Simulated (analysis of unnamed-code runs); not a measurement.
# A hopping polaron: electron on Cr in VCrO₄

In VCrO₄ (Cmcm) one electron was added, which traps itself on a Cr atom with the lattice distorted round it. The picture follows the energy (PBEsol+U, 48 atoms) while all atoms move in a straight line from the structure with the electron on one atom to that with it on another, 5.0 Å away, keeping the lowest state found at each point.

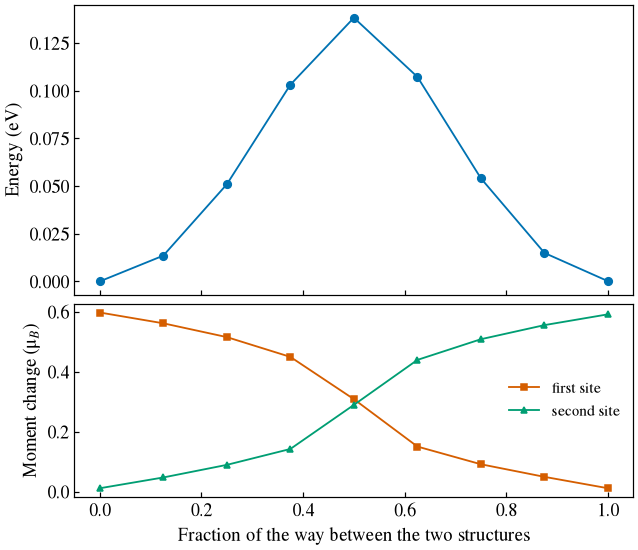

The energy rises to 0.14 eV halfway, and both ends are alike. At the start the electron sits on the first Cr atom, whose moment differs from that in the host by 0.60 μB; at the end it sits on the second. At the top both atoms share it (0.31 and 0.29 μB). The straight line between the structures isn't the lowest path, and only a few of its points were run, so this is a rough figure for the barrier. Both the trapping and the barrier depend on the U that was chosen.

Values given without a source come from calculations.

Measured cost of this study's runs, whether or not they are used above (PBEsol+U, spin-polarised, VCrO4, 48 atoms, k-mesh 1×1×1, cutoff 420 eV), all on 8 threads of Arm Neoverse V2, shared host:

| run | charge | runs | wall time |
| --- | --- | --- | --- |
| relaxation of atoms | 0 | 1 | 19 s |
| relaxation of atoms | -1 | 2 | 32 to 56 s each |
| SCF, from a saved state | -1 | 10 | 6.2 to 11 s each |
| SCF | -1 | 1 | 9.6 s |

Each time is that of one step. Some steps read the files of earlier runs, which need not all be listed here.
